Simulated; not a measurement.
# KCrO₂: spin-wave dispersion

KCrO₂ (space group R3̄m, No. 166), with a = 3.044 Å and c = 17.892 Å. Magnons computed with PBEsol with a Hubbard term (U − J = 3.5 eV on Cr, a chosen value on which the result depends), from exchange couplings between the atomic moments.

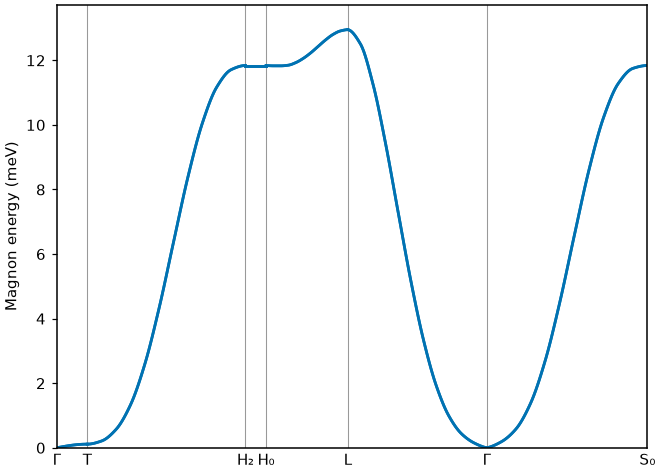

The order computed is antiferromagnetic, with moments of 2.53 μB on Cr. Of the magnetic orders that were compared for this material it has the lowest energy; the real crystal may still order differently. Two branches, one for each magnetic atom of the cell and coinciding, reach up to 12.9 meV, at L. From Γ towards T the energy starts out roughly in proportion to the wavevector, as it should in an antiferromagnet. The path runs in the Brillouin zone of the magnetic cell, which is smaller than that of the crystal. Spin–orbit coupling, which would open a small gap at Γ, is left out.

The run (SCF, exchange couplings and bands, from a saved state, PBEsol+U, spin-polarised, KCrO2, 8 atoms, k-mesh 5×10×10, cutoff 420 eV) took 11 min on 4 threads of Arm Neoverse V1, shared host. The earlier runs whose files it reads are not counted.
